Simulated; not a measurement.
# How NaI expands on heating

NaI in the cubic space group Fm3̄m, with a = 6.260 Å. Computed with LDA phonons in the quasi-harmonic approximation.

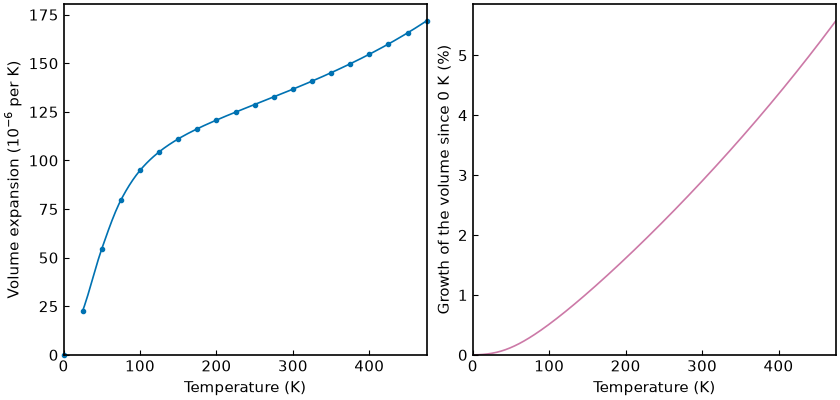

At 300 K the volume grows by 136.7 × 10⁻⁶ per kelvin, which is 45.6 × 10⁻⁶ for a length. From 0 to 475 K the volume grows by 5.58 % in all. These are quasi-harmonic values: phonons at several volumes, no other anharmonic effects.

Measured cost of this study's runs, whether or not they are used above (unnamed code, LDA, NaI, 2 atoms), all on 4 threads of Intel Xeon Platinum 8488C (Sapphire Rapids), shared host:

| run | k-mesh | cutoff | q-mesh | runs | wall time |
| --- | --- | --- | --- | --- | --- |
| SCF | 6×6×6 | 420 eV | – | 1 | 1.4 s |
| cell relaxation | 6×6×6 | 420 eV | – | 2 | 1.6 to 1.8 s each |
| cell relaxation | 8×8×8 | 420 eV | – | 1 | 1.6 s |
| DFPT phonons and thermal expansion | 8×8×8 | 487.2 eV | 2×2×2 | 1 | 2.3 min |
